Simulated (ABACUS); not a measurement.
System: Zr, space group P6_3/mmc (No. 194).

The given structure:
```cif
data_structure
_symmetry_space_group_name_H-M 'P 1'
_symmetry_Int_Tables_number 1
_cell_length_a 3.2320
_cell_length_b 3.2320
_cell_length_c 5.1470
_cell_angle_alpha 90.000
_cell_angle_beta 90.000
_cell_angle_gamma 120.000
_cell_volume 46.56
loop_
_atom_site_label
_atom_site_type_symbol
_atom_site_fract_x
_atom_site_fract_y
_atom_site_fract_z
_atom_site_occupancy
Zr1 Zr 0.66667 0.33333 0.75000 1
Zr2 Zr 0.33333 0.66667 0.25000 1
```

Computed with ABACUS 3.10.1: DFT in plane waves or numerical atomic orbitals with pseudopotentials, no spin polarisation; energies at scaled volumes of the given cell, shape and fractions fixed, counted from the fit's minimum, third-order Birch-Murnaghan fit. Level: r2SCAN.

- k mesh: 7×7×4
- occupations: Fermi–Dirac
- smearing width: 0.05 eV
- potentials: SG15 ONCV 1.2 PBE
- wave cutoff: 1361 eV
- density cutoff: 5442 eV
- program settings: basis DZP

Describe the result: the energy and pressure against volume. The volume takes the values 21.88, 22.82, 23.75, 24.68 Å³/atom.

A third-order Birch–Murnaghan fit gives V0 = 23.59 Å³/atom, B0 = 96 GPa and B′ = 3.1. The energy is 40.62 meV/atom at volume 21.88 Å³/atom and 14.26 meV/atom at 24.68 Å³/atom; the lowest computed point is at volume 23.75 Å³/atom (0.33 meV/atom), and no other minimum shows among the points. The pressure falls from 8.07 GPa at volume 21.88 Å³/atom to −4.05 GPa at 24.68 Å³/atom, and changes sign near 23.59 Å³/atom.

```csv
volume (Å³/atom),energy (meV/atom),pressure (GPa)
21.88,40.62,8.07
22.82,7.86,3.34
23.75,0.33,-0.65
24.68,14.26,-4.05
```

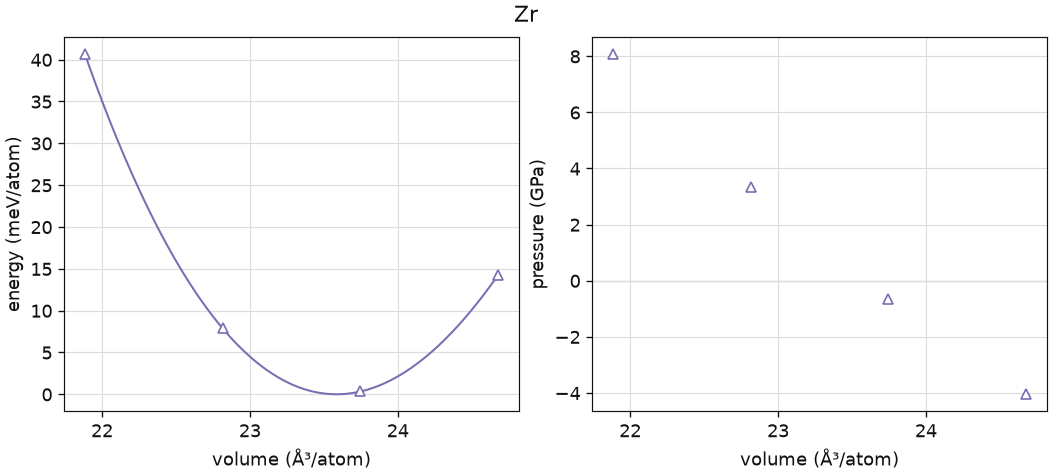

Caveats: home made orbitals; shape and atomic fractions are frozen while scaling, which makes layered, chain and framework solids too stiff.

Cost: 5 timed runs behind this (r2SCAN equation of state; inputs of 2 atoms) took 20 to 87 s of wall time each (median 22 s), on 4 MPI ranks of Intel Xeon 6975P-C (Granite Rapids). Launch command: `OMP_NUM_THREADS=1 mpirun -np 4 abacus > log`. The hosts were shared with other jobs.
